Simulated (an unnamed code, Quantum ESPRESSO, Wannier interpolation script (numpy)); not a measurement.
# MnRh: anisotropy of the anomalous Hall effect, part 2 of 2

The moments of MnRh are set along different axes. Does the Hall vector follow them, and does its size change?

unnamed code; PBEsol, plane waves, spinors with spin–orbit coupling; Wannier interpolation.

So far. Step 4 (Berry-phase sums): On the meshes from coarse to fine the spin Hall component z:xy at 300 K reads 378, 464 and 412 (hbar/e) S/cm. The last step changes it by about 13 %, so the sum is not converged. Step 5 (Self-consistent run, the unnamed code): The run ends ferromagnetic, in the typed pattern.

**7. Sums over the zone**

Level of this step: Wannier interpolation of PBEsol plane-wave DFT on spinors with spin-orbit coupling, norm-conserving fully relativistic potentials; rigid bands, intrinsic parts; majority spin along the axis (Wannier interpolation script (numpy)).

The script again builds its own model from the overlaps and sums it.

File berry.in:

```
seed = w
model = projections
fermi_energy = 18.97381
temperature = 300
threads = 2
electrons = 16
moments = 3.101 -0.000 -0.000  0.168 0.000 -0.000
meshes = 20 20 16  35 35 28  55 55 44
reduce_mesh = true
outer_window = 10.74 62.27
frozen_window = 10.74 21.97
subspace_iterations = 15
spread_steps = 150
start = atomic
broadening = 0.2
plane = -0.0 -0.5 -0.5  0 1 0  0 0 1
plane_points = 61
node_window = 0.2
node_mesh = 14
tight_binding_limit = true
bands_file = bands.tsv
path = 0 0 0  0 0.5 0  0.5 0.5 0  0 0 0  0 0 0.5  0 0.5 0.5
check_window = 1.5
```

The run is started by

```sh
python berry.py berry.in
```

The log of the run:

```text
Wannier interpolation of Berry-phase quantities

 bands 88, functions 36, k-points 100 (5 5 4), neighbours 6
 states in the outer window: 64 to 70; frozen: 20 to 24
 subspace: Omega_I = 25.0605 A^2 after 15 iterations; least singular value of the projections 5.30e-02; spread descent 58 steps; share on the trial orbitals 0.9883
 total spread 40.6321 A^2
   n      centre (A)                     spread (A^2)
   1    0.0000    0.0000    0.0000     1.4234
   2    0.0001    0.0001    0.0000     1.4234
   3    0.0000    0.0000    0.0001     1.7610
   4    0.0000    0.0000   -0.0001     1.7610
   5    0.0000    0.0000    0.0000     1.6786
   6   -0.0001    0.0000    0.0000     1.6786
[...]
sums are averaged over 8 operations of the point group (4 with time reversal)
 Fermi level of the model for 16 electrons at 300 K: 18.9795 eV (+6 meV from the typed one)

 bands on the path within 1.5 eV of the Fermi level: miss against the run's own, r.m.s. 13.9 meV, largest 96 meV (1177 levels)
 model ready after 15 s

 anomalous Hall conductivity at the Fermi level (S/cm)
   mesh            T = 0: yz          zx          xy    |  T: yz          zx          xy       seconds   points summed
   20   20   16      -1323.2         0.0         0.0  |     -1395.8         0.0         0.0       7.9      6400
   35   35   28       -947.8         0.0         0.0  |     -1062.1         0.0         0.0       8.0      6400
   55   55   44      -1958.5         0.0         0.0  |     -1140.6         0.0         0.0      27.4     21600
 mesh 20 20 16: spin Hall z:xy x:yz y:zx    -120.5     697.3     -52.6; orbital    2247.2    2732.3    2955.8; Nernst   2.323   0.000   0.000
 mesh 35 35 28: spin Hall z:xy x:yz y:zx      76.9     535.0     -64.9; orbital    2450.9    2644.2    2969.8; Nernst   1.231   0.000   0.000
 mesh 55 55 44: spin Hall z:xy x:yz y:zx      46.1     518.5       0.1; orbital    2350.1    2594.5    2885.3; Nernst   5.339   0.000   0.000
 without the off-diagonal position elements, mesh 35 35 28, at T:     -1056.2         0.0         0.0
 largest part removed by the averaging on the shifted mesh 20 20 16 (noise of model and mesh): ahc 10, shc 47, ohc 39

 at the Fermi level, T = 300 K: states below 16.000, density of states 2.505 /eV a cell
 anomalous Nernst conductivity yz zx xy (A/(m K)):     5.339     0.000     0.000
 plasma energies xx yy zz (eV):    6.018    6.122    6.829
 spin moment of the model (muB):    3.460    0.000    0.000
 orbital moment about the atoms (muB):   0.0074   0.0000   0.0000
 spin Hall conductivity ((hbar/e) S/cm); rows current, columns field
   x         0.0        0.0        0.0
             0.0        0.0      518.5
             0.0     -562.3        0.0
   y         0.0        0.0    -2351.8
             0.0        0.0        0.0
             0.1        0.0        0.0
   z         0.0       46.1        0.0
          -189.4        0.0        0.0
             0.0        0.0        0.0
 orbital (atom-centred) Hall conductivity ((hbar/e) S/cm); rows current, columns field
   x         0.0        0.0        0.0
             0.0        0.0     2594.5
             0.0    -2828.2        0.0
   y         0.0        0.0    -2516.8
             0.0        0.0        0.0
          2885.3        0.0        0.0
   z         0.0     2350.1        0.0
         -2120.2        0.0        0.0
             0.0        0.0        0.0
[...]
curvature map on 61 x 61 points: largest |Omega| x y z (A^2)      590.7        0.3        0.1

 touching points of neighbouring bands within 0.2 eV: 40 found (9 s; the search isn't exhaustive)
    k (fractional)              lower band  E-EF (eV)  Chern number
   0.5000   0.0794  -0.2733       16       0.094 line or unresolved
  -0.1123  -0.0508  -0.3466       17      -0.113       +1
  -0.1127   0.4676   0.5000       16       0.150 line or unresolved
   0.5000  -0.0557  -0.2847       16       0.070 line or unresolved
   0.5000   0.0224   0.3032       16       0.071 line or unresolved
  -0.0758   0.0000  -0.3356       18       0.012       +1
   0.0000   0.0013  -0.4241       19      -0.191 line or unresolved
  -0.4651  -0.1053  -0.5000       16       0.142 line or unresolved
  -0.4252   0.4353   0.0000       12       0.105       -1
   0.3624   0.2085   0.1729       16       0.119 line or unresolved
   0.5000  -0.1299  -0.2617       16       0.192 line or unresolved
   0.0000   0.4336  -0.3290       16       0.030 line or unresolved
   0.0000  -0.4201   0.2908       16      -0.017 line or unresolved
   0.0000   0.0805   0.0204       15       0.058 line or unresolved
   0.0000   0.4494  -0.4246       14      -0.051 line or unresolved
   0.4639   0.4554  -0.0666       12       0.145       +1
  -0.4338  -0.4050   0.0000       11      -0.126       -1
   0.0000  -0.4157  -0.2777       16      -0.031 line or unresolved
   0.4252  -0.4353   0.0000       12       0.105       +1
   0.0000   0.4405   0.3484       16       0.058 line or unresolved
   0.0000  -0.1590   0.4410       19       0.119 line or unresolved
   0.4639   0.4554   0.0666       12       0.145       +1
   0.5000  -0.0321   0.2983       16       0.068 line or unresolved
  -0.3979   0.5000   0.1102       13      -0.100       -1
  -0.1077   0.0000   0.5000       19      -0.137 line or unresolved
   0.5000  -0.0931  -0.2685       16       0.117 line or unresolved
   0.5000  -0.0933   0.2685       16       0.117 line or unresolved
  -0.5000  -0.0967   0.2675       16       0.124 line or unresolved
   0.0000   0.1702   0.4446       19       0.165 line or unresolved
  -0.3979  -0.5000  -0.1102       13      -0.100       -1
   0.1123   0.0508   0.3466       17      -0.113       -1
  -0.5000   0.0079   0.3754       14       0.047 line or unresolved
  -0.1011   0.1953  -0.3618       17      -0.167 line or unresolved
   0.0000  -0.3846  -0.1570       17      -0.088 line or unresolved
  -0.1123   0.0508   0.3466       17      -0.113       +1
   0.0000   0.3885   0.1854       16      -0.098 line or unresolved
   0.0000   0.3719  -0.0303       17      -0.084 line or unresolved
  -0.1153  -0.3835   0.2685       17       0.186       +1
   0.0000  -0.4902  -0.4933       14       0.191 line or unresolved
   0.0000   0.3715   0.0171       17      -0.084 line or unresolved

 done after 78 s
```

Elapsed: 78 s, on 2 threads of Arm Neoverse V2, shared host; peak memory 0.43 GiB; 2.2 min of CPU time.

The model follows the run's bands within 1.5 eV of the Fermi energy to 14 meV r.m.s. and 96 meV at worst, inside the 50 and 400 meV that were set as limits.

On the meshes from coarse to fine the Hall conductivity along the spin axis at 300 K reads -1396, -1062 and -1141 S/cm. The last step changes it by about 7 %.

On the meshes from coarse to fine the spin Hall component x:yz at 300 K reads 697, 535 and 518 (hbar/e) S/cm. The last step changes it by about 3 %.

T = 300 K, mesh [55, 55, 44]. Anomalous Hall conductivity, yz against shift of the Fermi energy, zero at the neutral filling:

| shift of the Fermi energy (eV) | anomalous Hall conductivity, yz (S/cm) |
| --- | --- |
| -1.50 | 1518 |
| -1.25 | 1884 |
| -1.00 | 345 |
| -0.75 | 245 |
| -0.50 | -976 |
| -0.25 | -873 |
| 0.00 | -1141 |
| 0.25 | -1036 |
| 0.50 | -855 |
| 0.75 | -287 |
| 1.00 | -305 |
| 1.25 | -370 |
| 1.50 | -562 |

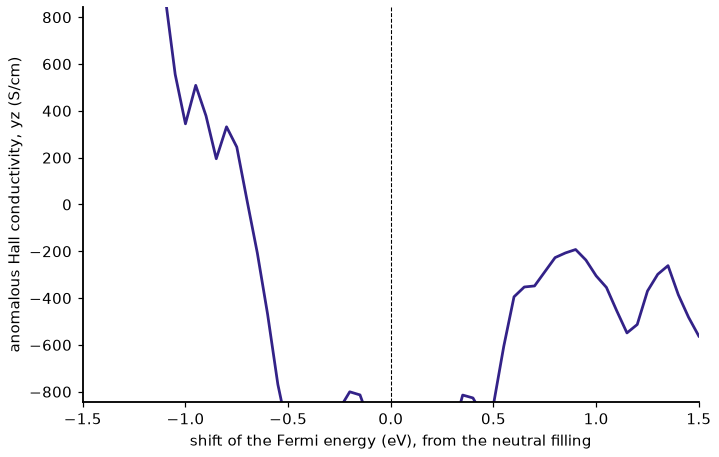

Anomalous Hall conductivity, yz, plotted against shift of the Fermi energy.

T = 300 K, mesh [55, 55, 44]. The spin Hall conductivity, x:yz by shift of the Fermi energy, zero at the neutral filling:

| shift of the Fermi energy (eV) | spin Hall conductivity, x:yz ((hbar/e) S/cm) |
| --- | --- |
| -1.50 | 250 |
| -1.25 | 137 |
| -1.00 | -475 |
| -0.75 | 252 |
| -0.50 | 713 |
| -0.25 | 575 |
| 0.00 | 519 |
| 0.25 | 497 |
| 0.50 | 281 |
| 0.75 | 142 |
| 1.00 | 65.2 |
| 1.25 | -62.1 |
| 1.50 | -50.4 |

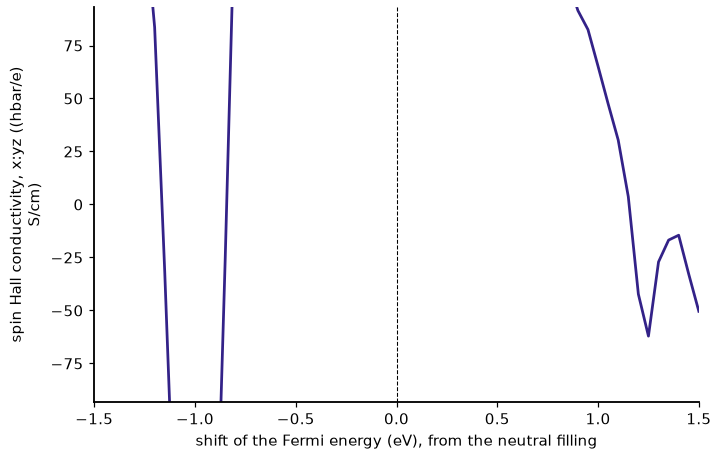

Spin Hall conductivity, x:yz against shift of the Fermi energy.

**8. Side by side**

```
                          run  Hall conductivity along the spin axis (S/cm)  miss along the path near the Fermi energy, r.m.s. (eV)  Hall vector (S/cm)  core-minutes
spin along (0.00, 0.00, 1.00)                                          -796                                                  0.0138        (0, 0, -796)            11
spin along (1.00, 0.00, 0.00)                                         -1141                                                  0.0139       (-1141, 0, 0)            17
```

**9. Outcome**

```
Hall conductivity along the spin axis, spin along (0.00, 0.00, 1.00) : -796 S/cm, in doubt
Hall conductivity along the spin axis, spin along (1.00, 0.00, 0.00) : -1141 S/cm
```

In words: The part along the spin axis is -796 and -1141 S/cm for the axes in turn; the spread, 345, is no larger than the last mesh step of the sums (547), so no anisotropy is resolved. In doubt for spin along (0.00, 0.00, 1.00): the Hall value (not converged in the mesh) and the spin Hall value (not converged in the mesh). The free energy is lowest for spin along (1.00, 0.00, 0.00), by 0.18 meV a cell; on these meshes that difference is a rough guide at best. Only the intrinsic part is computed; wherever there are carriers, scattering adds side-jump and skew parts of either sign. The typed magnetic state was kept; it was not shown to be the lowest, and a real sample may order otherwise.

[Logs and program files are shortened in this print: banners, set-up blocks, solver, clock and traceback lines can be left out without a mark of their own.]

[Logs are printed without paths, hosts, clocks, repeated set-up lines and the standing remarks that a program may print on its own settings, such as how far it seeks lower states.]

[Hosts, paths, dates, database ids (printed as entryN), source tags and the programs' standing remarks are cut or masked in the printed files.]

[Where a cell is said to come from a database of computed structures, the database is the Materials Project.]

[Lattice constants of own cells that a recipe calls measured were typed without a cited source.]

[This study's Quantum ESPRESSO runs used version 7.5.]
